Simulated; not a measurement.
```xyz
16
Lattice="7.2933 0.0000 0.0000 0.0000 7.2933 0.0000 0.0000 0.0000 7.2933" Properties=species:S:1:pos:R:3 pbc="T T T"
Ga    0.0000    0.0000    0.0000
Ga    3.6467    3.6467    0.0000
Ga    3.6467    0.0000    3.6467
Ga    0.0000    3.6467    3.6467
Sb    1.8233    1.8233    1.8233
Sb    5.4700    5.4700    1.8233
Sb    5.4700    1.8233    5.4700
Sb    1.8233    5.4700    5.4700
Sb    5.4700    1.8233    1.8233
Sb    1.8233    5.4700    1.8233
Sb    1.8233    1.8233    5.4700
Sb    5.4700    5.4700    5.4700
Sb    3.6467    0.0000    0.0000
Sb    0.0000    3.6467    0.0000
Sb    0.0000    0.0000    3.6467
Sb    3.6467    3.6467    3.6467
```

Space group Fm-3m; a structure from a database of computed crystals, not necessarily the ambient phase; PAW files of the earlier set (soft_1).

Theory: DFT PBEsol, scalar-relativistic, plane waves, PAW.

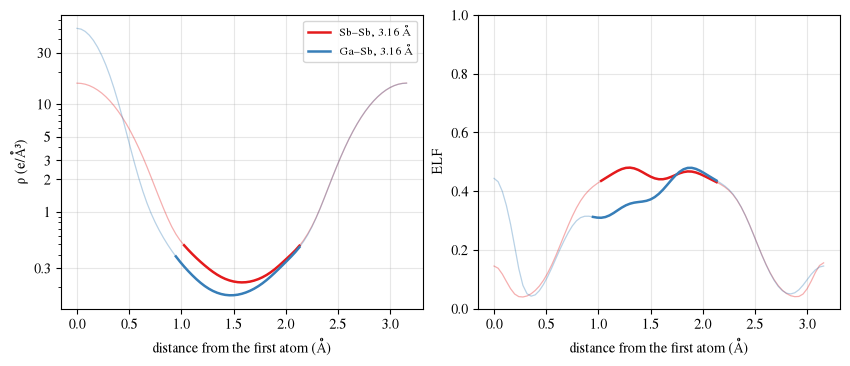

GaSb₃. Valence charge density (pseudo) and electron localisation function along straight lines between neighbouring atoms. Thin, pale parts lie inside the atomic spheres.

Core electrons are frozen (PAW), and the valence fields are smoothed inside the atomic spheres.

> Compare the contacts.

Sb–Sb (3.16 Å): ρ is about 0.22 e/Å³ halfway; the ELF is about 0.45 at the midpoint.
Ga–Sb (3.16 Å): ρ is about 0.17 e/Å³ halfway; the ELF is about 0.40 at the midpoint.

Run time: the PBEsol single point behind this (4 atoms in its input) took 12 s of wall time on 2 threads of Arm Neoverse N1, with a peak memory of 0.43 GiB. Command: `dft run input.yaml --threads 2 --pin off --max-ram 4096MiB --backend cpu --events-out ev --progress --plain --runs-dir out`. The host was shared with other jobs. The program was a development build.
